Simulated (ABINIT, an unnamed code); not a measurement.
# A GW chain in ABINIT: GeS2 (P4_2/nmc), part 2 of 3

Aim: the G0W0 gap of GeS2 (P4_2/nmc) on LDA, step by step.

ABINIT 10.8.3; LDA and many-body steps on it, plane waves. Known limits of the many-body steps: not at the basis limit; no spin-orbit coupling; coarse k mesh.

So far. Step 2 (Ground state): The gap is indirect, with the least direct gap 0.25 eV higher.

## (3) Bands along the symmetry lines

Level of this step: DFT, LDA, plane waves, norm-conserving pseudopotentials (ABINIT).

The cheap functional maps the bands first; the places of the edges decide which points the dearer methods must see.

run.abi reads:

```
acell 3*1.0 Angstrom
rprim 
  3.487349550000 0.000000000000 0.000000000000
  0.000000000000 3.487349550000 0.000000000000
  0.000000000000 0.000000000000 11.380426210000
ntypat 2
znucl 32 16
natom 6
typat 1 1 2 2 2 2
xred 
  0.000000000000 0.000000000000 0.500000000000
  0.500000000000 0.500000000000 -0.000000000000
  0.000000000000 0.500000000000 0.876543660000
  0.000000000000 0.500000000000 0.376543660000
  0.500000000000 0.000000000000 0.623456340000
  0.500000000000 0.000000000000 0.123456340000
pp_dirpath "pseudos"
pseudos "Ge.upf, S.upf"
ecut 56
iscf -2
irdden 1
kptopt 0
nkpt 75
kpt 
  0.00000000 0.00000000 0.00000000
  0.00000000 0.06250000 0.00000000
  0.00000000 0.12500000 0.00000000
  0.00000000 0.18750000 0.00000000
  0.00000000 0.25000000 0.00000000
  0.00000000 0.31250000 0.00000000
  0.00000000 0.37500000 0.00000000
  0.00000000 0.43750000 0.00000000
  0.00000000 0.50000000 0.00000000
  0.06250000 0.50000000 0.00000000
  0.12500000 0.50000000 0.00000000
  0.18750000 0.50000000 0.00000000
  0.25000000 0.50000000 0.00000000
  0.31250000 0.50000000 0.00000000
  0.37500000 0.50000000 0.00000000
  0.43750000 0.50000000 0.00000000
  0.50000000 0.50000000 0.00000000
  0.43750000 0.43750000 0.00000000
  0.37500000 0.37500000 0.00000000
  0.31250000 0.31250000 0.00000000
  0.25000000 0.25000000 0.00000000
  0.18750000 0.18750000 0.00000000
  0.12500000 0.12500000 0.00000000
  0.06250000 0.06250000 0.00000000
  0.00000000 0.00000000 0.00000000
  0.00000000 0.00000000 0.06250000
  0.00000000 0.00000000 0.12500000
  0.00000000 0.00000000 0.18750000
  0.00000000 0.00000000 0.25000000
  0.00000000 0.00000000 0.31250000
  0.00000000 0.00000000 0.37500000
  0.00000000 0.00000000 0.43750000
  0.00000000 0.00000000 0.50000000
  0.00000000 0.06250000 0.50000000
  0.00000000 0.12500000 0.50000000
  0.00000000 0.18750000 0.50000000
  0.00000000 0.25000000 0.50000000
  0.00000000 0.31250000 0.50000000
  0.00000000 0.37500000 0.50000000
  0.00000000 0.43750000 0.50000000
  0.00000000 0.50000000 0.50000000
  0.06250000 0.50000000 0.50000000
  0.12500000 0.50000000 0.50000000
  0.18750000 0.50000000 0.50000000
  0.25000000 0.50000000 0.50000000
  0.31250000 0.50000000 0.50000000
  0.37500000 0.50000000 0.50000000
  0.43750000 0.50000000 0.50000000
  0.50000000 0.50000000 0.50000000
  0.43750000 0.43750000 0.50000000
  0.37500000 0.37500000 0.50000000
  0.31250000 0.31250000 0.50000000
  0.25000000 0.25000000 0.50000000
  0.18750000 0.18750000 0.50000000
  0.12500000 0.12500000 0.50000000
  0.06250000 0.06250000 0.50000000
  0.00000000 0.00000000 0.50000000
  0.00000000 0.50000000 0.00000000
  0.00000000 0.50000000 0.06250000
  0.00000000 0.50000000 0.12500000
  0.00000000 0.50000000 0.18750000
  0.00000000 0.50000000 0.25000000
  0.00000000 0.50000000 0.31250000
  0.00000000 0.50000000 0.37500000
  0.00000000 0.50000000 0.43750000
  0.00000000 0.50000000 0.50000000
  0.50000000 0.50000000 0.00000000
  0.50000000 0.50000000 0.06250000
  0.50000000 0.50000000 0.12500000
  0.50000000 0.50000000 0.18750000
  0.50000000 0.50000000 0.25000000
  0.50000000 0.50000000 0.31250000
  0.50000000 0.50000000 0.37500000
  0.50000000 0.50000000 0.43750000
  0.50000000 0.50000000 0.50000000
istwfk *1
nband 41
nbdbuf 2
tolwfr 1e-08
nstep 40
prtwf 0
prtvol 0
indata_prefix "in"
outdata_prefix "out"
tmpdata_prefix "tmp"
```

Launch:

```sh
$ OMP_NUM_THREADS=1 mpirun -n 4 abinit run.abi > log
```

Numbers of over 12 decimals in the logs are rounded to 6 here.

The program printed:

```text
.Version 10.8.3 of ABINIT. v10.8.2 released Aug 2026.

 Symmetries : space group P4_2/n m c (#137); Bravais tP (primitive tetrag.)
[... echo of the input left out ...]
== DATASET  1 ==================================================================
-   mpi_nproc: 4, omp_nthreads: 1 (-1 if OMP is not activated)

--- !DatasetInfo
iteration_state: {dtset: 1, }
dimensions: {natom: 6, nkpt: 75, mband: 41, nsppol: 1, nspinor: 1, nspden: 1, mpw: 18784, }
cutoff_energies: {ecut:  56.0, pawecutdg:  -1.0, }
electrons: {nelect:   6.80000000E+01, charge:   0.00000000E+00, occopt:   1.00000000E+00, tsmear:   1.00000000E-02, }

 Real(R)+Recip(G) space primitive vectors, cartesian coordinates (Bohr,Bohr^-1):
 R(1)=  6.5901356  0.0000000  0.0000000  G(1)=  0.1517419  0.0000000  0.0000000
 R(2)=  0.0000000  6.5901356  0.0000000  G(2)=  0.0000000  0.1517419  0.0000000
 R(3)=  0.0000000  0.0000000 21.5058887  G(3)=  0.0000000  0.0000000  0.0464989
 Unit cell volume ucvol=  9.3399831E+02 bohr^3
 Angles (23,13,12)=  9.00000000E+01  9.00000000E+01  9.00000000E+01 degrees

 getcut: wavevector=  0.0000  0.0000  0.0000  ngfft=  48  48 150
         ecut(hartree)=     56.000   => boxcut(ratio)=   2.07050

--- Pseudopotential description ------------------------------------------------
- Ge Generated using ONCVPSP code by D. R. Hamann
- 32.00000  22.00000  201201                  znucl, zion, pspdat
12 -1012 2 -1 1524                            pspcod,pspxc,lmax,lloc,mmax
     nproj     2     2     2
  pspatm : epsatm=   22.63792625
         --- l  ekb(1:nproj) -->
             0    4.429320   -1.757666
             1   -6.573850   -1.733216
             2  -11.359188   -4.036445
 pspatm: atomic psp has been read  and splines computed

- S Generated using ONCVPSP code by D. R. Hamann
- 16.00000   6.00000  180309                  znucl, zion, pspdat
12 -1012 2 -1 1132                            pspcod,pspxc,lmax,lloc,mmax
     nproj     2     2     2
  pspatm : epsatm=    8.64647033
         --- l  ekb(1:nproj) -->
[...]
pspatm: atomic psp has been read  and splines computed

--------------------------------------------------------------------------------

================================================================================
 prteigrs : about to open file out_EIG
 Non-SCF case, kpt    1 (  0.00000  0.00000  0.00000), residuals and eigenvalues=
  6.04E-09  6.69E-09  6.48E-09  1.24E-09  2.91E-09  8.69E-09  2.00E-09  4.32E-09
  4.72E-09  6.51E-09  1.96E-09  3.22E-09  2.50E-09  2.78E-09  2.21E-09  4.39E-09
  4.37E-09  3.20E-09  8.60E-09  4.69E-09  8.85E-09  3.74E-09  3.03E-09  3.43E-09
[...]
3.02E-07
 -5.8845E+00 -5.8845E+00 -3.9608E+00 -3.9608E+00 -3.9601E+00 -3.9601E+00
 -3.9601E+00 -3.9601E+00 -8.0947E-01 -8.0946E-01 -8.0910E-01 -8.0910E-01
 -8.0910E-01 -8.0910E-01 -8.0845E-01 -8.0844E-01 -8.0649E-01 -8.0648E-01
[...]
-7.6547E-02 -7.6547E-02 -2.8772E-03 -2.8772E-03 -2.8772E-03 -2.8772E-03
  9.4911E-03  9.4911E-03  5.0988E-02  5.0988E-02  1.8961E-01  1.8961E-01
  2.3167E-01  2.3167E-01  2.3167E-01  2.3167E-01  3.3519E-01

--- !ResultsGS
iteration_state: {dtset: 1, }
comment   : Summary of ground state results
lattice_vectors:
- [  6.5901356,   0.0000000,   0.0000000, ]
- [  0.0000000,   6.5901356,   0.0000000, ]
- [  0.0000000,   0.0000000,  21.5058887, ]
lattice_lengths: [   6.59014,    6.59014,   21.50589, ]
lattice_angles: [ 90.000,  90.000,  90.000, ] # degrees, (23, 13, 12)
lattice_volume:   9.3399831E+02
convergence: {deltae:  0.000E+00, res2:  0.000E+00, residm:  9.994E-09, diffor:  0.000E+00, }
etotal    :  -6.03196553E+02
entropy   :   0.00000000E+00
fermie    :   1.19146834E-01
cartesian_stress_tensor: null
pressure_GPa: null
xred      :
- [  0.0000E+00,   0.0000E+00,   5.0000E-01, Ge]
- [  5.0000E-01,   5.0000E-01,   0.0000E+00, Ge]
- [  0.0000E+00,   5.0000E-01,   8.7654E-01,  S]
- [  0.0000E+00,   5.0000E-01,   3.7654E-01,  S]
- [  5.0000E-01,   0.0000E+00,   6.2346E-01,  S]
- [  5.0000E-01,   0.0000E+00,   1.2346E-01,  S]
cartesian_forces: null
force_length_stats: {min: null, max: null, mean: null, }

 Integrated electronic density in atomic spheres:
 ------------------------------------------------
 Atom  Sphere_radius  Integrated_density
[...]
================================================================================

 ----iterations are completed or convergence reached----

 Mean square residual over all n,k,spin=   52.501E-10; max=  99.941E-10
 reduced coordinates (array xred) for    6 atoms
[...]
0.500000000000      0.000000000000      0.623456340000
       0.500000000000      0.000000000000      0.123456340000

 cartesian coordinates (angstrom) at end:
    1      0.000000     0.000000     5.690213
    2      1.743675     1.743675     0.000000
    3      0.000000     1.743675     9.975440
    4      0.000000     1.743675     4.285227
    5      1.743675     0.000000     7.095199
    6      1.743675     0.000000     1.404986
 length scales=  1.889726125908  1.889726125908  1.889726125908 bohr
              =  1.000000000000  1.000000000000  1.000000000000 angstroms
 prteigrs : about to open file out_EIG
 Eigenvalues (hartree) for nkpt=  75  k points:
 kpt#   1, nband= 41, wtk=  1.00000, kpt=  0.0000  0.0000  0.0000 (reduced coord)
[...]
kpt#   2, nband= 41, wtk=  1.00000, kpt=  0.0000  0.0625  0.0000 (reduced coord)
[...]
kpt#   3, nband= 41, wtk=  1.00000, kpt=  0.0000  0.1250  0.0000 (reduced coord)
[...]
kpt#  74, nband= 41, wtk=  1.00000, kpt=  0.5000  0.5000  0.4375 (reduced coord)
[...]
0.33584
 kpt#  75, nband= 41, wtk=  1.00000, kpt=  0.5000  0.5000  0.5000 (reduced coord)
[...]
-0.07655   -0.07655   -0.00288   -0.00288   -0.00288   -0.00288    0.00949    0.00949
   0.05099    0.05099    0.18961    0.18961    0.23167    0.23167    0.23167    0.23167
   0.33519

== END DATASET(S) ==============================================================
================================================================================

 -outvars: echo values of variables after computation  --------
            nband          41
             nkpt          75
          spgroup         137
 [... the other variables as echoed above ...]

 Calculation completed.
```

This step gave:

* gap: 0.8795 eV
* k of the valence top: 0, 0.4375, 0.5
* k of the conduction bottom: 0, 0, 0
* least direct gap: 1.150 eV

The gap is 0.879 eV, −0.017 eV from the run before at this level.

Electronic bands along the path, in eV, zero at the top of the highest filled band:

```tsv
point	band 31	band 32	band 33	band 34	band 35	band 36	band 37	band 38
Γ	-0.59	-0.59	-0.27	-0.27	0.88	1.66	1.88	1.94
X	-1.79	-1.79	-0.02	-0.02	1.46	1.46	4.22	4.22
M	-3.03	-3.03	-1.83	-1.83	1.81	1.81	2.52	2.52
Γ	-0.59	-0.59	-0.27	-0.27	0.88	1.66	1.88	1.94
Z	-0.53	-0.53	-0.33	-0.33	1.50	1.50	1.79	1.79
R	-2.07	-2.07	-0.02	-0.02	1.60	1.60	4.30	4.30
A	-3.00	-3.00	-1.87	-1.87	1.90	1.90	3.04	3.04
Z	-0.53	-0.53	-0.33	-0.33	1.50	1.50	1.79	1.79
jump to X	-1.79	-1.79	-0.02	-0.02	1.46	1.46	4.22	4.22
R	-2.07	-2.07	-0.02	-0.02	1.60	1.60	4.30	4.30
jump to M	-3.03	-3.03	-1.83	-1.83	1.81	1.81	2.52	2.52
A	-3.00	-3.00	-1.87	-1.87	1.90	1.90	3.04	3.04
```

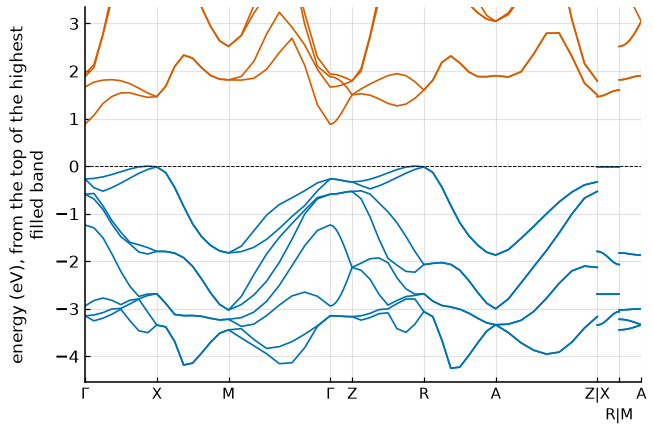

Electronic bands along the path; lines of filled and empty bands in two colours.

## (4) Empty states on the mesh, 4×4×1 mesh, 312 bands

The sums over transitions need many empty states on a uniform mesh; this step solves for them.

run.abi reads:

```
acell 3*1.0 Angstrom
rprim 
  3.487349550000 0.000000000000 0.000000000000
  0.000000000000 3.487349550000 0.000000000000
  0.000000000000 0.000000000000 11.380426210000
ntypat 2
znucl 32 16
natom 6
typat 1 1 2 2 2 2
xred 
  0.000000000000 0.000000000000 0.500000000000
  0.500000000000 0.500000000000 -0.000000000000
  0.000000000000 0.500000000000 0.876543660000
  0.000000000000 0.500000000000 0.376543660000
  0.500000000000 0.000000000000 0.623456340000
  0.500000000000 0.000000000000 0.123456340000
pp_dirpath "pseudos"
pseudos "Ge.upf, S.upf"
ecut 56
ngkpt 4 4 1
nshiftk 1
shiftk 0 0 0
kptopt 1
chksymbreak 0
iscf -2
irdden 1
istwfk *1
nband 312
nbdbuf 28
tolwfr 1e-09
nstep 60
prtvol 0
indata_prefix "in"
outdata_prefix "out"
tmpdata_prefix "tmp"
```

The program printed:

```text
.Version 10.8.3 of ABINIT. v10.8.2 released Aug 2026.

 Symmetries : space group P4_2/n m c (#137); Bravais tP (primitive tetrag.)
[... echo of the input left out ...]
== DATASET  1 ==================================================================
-   mpi_nproc: 4, omp_nthreads: 1 (-1 if OMP is not activated)

--- !DatasetInfo
iteration_state: {dtset: 1, }
dimensions: {natom: 6, nkpt: 6, mband: 312, nsppol: 1, nspinor: 1, nspden: 1, mpw: 18784, }
cutoff_energies: {ecut:  56.0, pawecutdg:  -1.0, }
electrons: {nelect:   6.80000000E+01, charge:   0.00000000E+00, occopt:   1.00000000E+00, tsmear:   1.00000000E-02, }

 Real(R)+Recip(G) space primitive vectors, cartesian coordinates (Bohr,Bohr^-1):
 R(1)=  6.5901356  0.0000000  0.0000000  G(1)=  0.1517419  0.0000000  0.0000000
 R(2)=  0.0000000  6.5901356  0.0000000  G(2)=  0.0000000  0.1517419  0.0000000
 R(3)=  0.0000000  0.0000000 21.5058887  G(3)=  0.0000000  0.0000000  0.0464989
 Unit cell volume ucvol=  9.3399831E+02 bohr^3
 Angles (23,13,12)=  9.00000000E+01  9.00000000E+01  9.00000000E+01 degrees

 getcut: wavevector=  0.0000  0.0000  0.0000  ngfft=  48  48 150
         ecut(hartree)=     56.000   => boxcut(ratio)=   2.07050

--- Pseudopotential description ------------------------------------------------
- Ge Generated using ONCVPSP code by D. R. Hamann
- 32.00000  22.00000  201201                  znucl, zion, pspdat
12 -1012 2 -1 1524                            pspcod,pspxc,lmax,lloc,mmax
     nproj     2     2     2
  pspatm : epsatm=   22.63792625
         --- l  ekb(1:nproj) -->
             0    4.429320   -1.757666
             1   -6.573850   -1.733216
             2  -11.359188   -4.036445
 pspatm: atomic psp has been read  and splines computed

- S Generated using ONCVPSP code by D. R. Hamann
- 16.00000   6.00000  180309                  znucl, zion, pspdat
12 -1012 2 -1 1132                            pspcod,pspxc,lmax,lloc,mmax
     nproj     2     2     2
  pspatm : epsatm=    8.64647033
         --- l  ekb(1:nproj) -->
[...]
pspatm: atomic psp has been read  and splines computed

--------------------------------------------------------------------------------

================================================================================
 prteigrs : about to open file out_EIG
 Non-SCF case, kpt    1 (  0.00000  0.00000  0.00000), residuals and eigenvalues=
  3.69E-10  3.41E-10  4.76E-10  3.99E-10  4.51E-10  4.17E-10  4.64E-10  4.22E-10
  4.90E-11  5.41E-11  1.51E-10  7.87E-10  4.30E-11  3.74E-11  3.66E-11  4.19E-11
  3.79E-11  4.53E-11  4.34E-10  2.42E-10  3.32E-10  4.77E-10  3.92E-10  6.01E-10
[...]
-5.8845E+00 -5.8845E+00 -3.9608E+00 -3.9608E+00 -3.9601E+00 -3.9601E+00
 -3.9601E+00 -3.9601E+00 -8.0947E-01 -8.0946E-01 -8.0910E-01 -8.0910E-01
 -8.0910E-01 -8.0910E-01 -8.0845E-01 -8.0844E-01 -8.0649E-01 -8.0648E-01
[...]
3.1603E+00  3.1659E+00  3.1805E+00  3.1806E+00  3.1914E+00  3.1918E+00
  3.2090E+00  3.2231E+00  3.2244E+00  3.2267E+00  3.2297E+00  3.2337E+00
 prteigrs : prtvol=0 or 1, do not print more k-points.

--- !ResultsGS
iteration_state: {dtset: 1, }
comment   : Summary of ground state results
lattice_vectors:
- [  6.5901356,   0.0000000,   0.0000000, ]
- [  0.0000000,   6.5901356,   0.0000000, ]
- [  0.0000000,   0.0000000,  21.5058887, ]
lattice_lengths: [   6.59014,    6.59014,   21.50589, ]
lattice_angles: [ 90.000,  90.000,  90.000, ] # degrees, (23, 13, 12)
lattice_volume:   9.3399831E+02
convergence: {deltae:  0.000E+00, res2:  0.000E+00, residm:  9.983E-10, diffor:  0.000E+00, }
etotal    :  -6.03196553E+02
entropy   :   0.00000000E+00
fermie    :   1.19146834E-01
cartesian_stress_tensor: null
pressure_GPa: null
xred      :
- [  0.0000E+00,   0.0000E+00,   5.0000E-01, Ge]
- [  5.0000E-01,   5.0000E-01,   0.0000E+00, Ge]
- [  0.0000E+00,   5.0000E-01,   8.7654E-01,  S]
- [  0.0000E+00,   5.0000E-01,   3.7654E-01,  S]
- [  5.0000E-01,   0.0000E+00,   6.2346E-01,  S]
- [  5.0000E-01,   0.0000E+00,   1.2346E-01,  S]
cartesian_forces: null
force_length_stats: {min: null, max: null, mean: null, }

 Integrated electronic density in atomic spheres:
 ------------------------------------------------
 Atom  Sphere_radius  Integrated_density
[...]
================================================================================

 ----iterations are completed or convergence reached----

 Mean square residual over all n,k,spin=   46.590E-11; max=  99.832E-11
 reduced coordinates (array xred) for    6 atoms
[...]
0.500000000000      0.000000000000      0.623456340000
       0.500000000000      0.000000000000      0.123456340000

 cartesian coordinates (angstrom) at end:
    1      0.000000     0.000000     5.690213
    2      1.743675     1.743675     0.000000
    3      0.000000     1.743675     9.975440
    4      0.000000     1.743675     4.285227
    5      1.743675     0.000000     7.095199
    6      1.743675     0.000000     1.404986
 length scales=  1.889726125908  1.889726125908  1.889726125908 bohr
              =  1.000000000000  1.000000000000  1.000000000000 angstroms
 prteigrs : about to open file out_EIG
 Eigenvalues (hartree) for nkpt=   6  k points:
 kpt#   1, nband=312, wtk=  0.06250, kpt=  0.0000  0.0000  0.0000 (reduced coord)
[...]
3.11766    3.11766    3.11839    3.12317    3.16028    3.16590    3.18046    3.18062
   3.19138    3.19180    3.20896    3.22306    3.22442    3.22670    3.22969    3.23368
 prteigrs : prtvol=0 or 1, do not print more k-points.

== END DATASET(S) ==============================================================
================================================================================

 -outvars: echo values of variables after computation  --------
            nband         312
             nkpt           6
          spgroup         137
 [... the other variables as echoed above ...]

 Calculation completed.
```

Numbers from this step:

* gap: 0.8966 eV
* k of the valence top: 0.5, 0, 0
* k of the conduction bottom: 0, 0, 0
* least direct gap: 1.150 eV
* k points computed: 6
* lowest point of the top converged band, above the valence top: 77.1429 eV

On this mesh the gap is 0.897 eV.

(Continued in part 3 of 3.)

[Paths, hosts, dates, memory and timing lines, banners, echoed tables and standing remarks are left out of the program output.]

[Logs are printed without paths, hosts, clocks, repeated set-up lines and the standing remarks that a program may print on its own settings, such as how far it seeks lower states.]

[Runs of the session that timed out or met a known fault of the program may be left out.]

[Hosts, paths, dates, database ids (printed as entryN), source tags and the programs' standing remarks are cut or masked in the printed files.]

[G0W0 gaps are taken among the corrected bands and points alone; a level outside them can change the order at an edge.]

[Where the unnamed code stands beside ABINIT at settings called matched, ABINIT's density can come from a denser mesh and the files from another edition; pairs whose starting gaps differed by over 0.03 eV were left out, so agreement reads better than it is.]
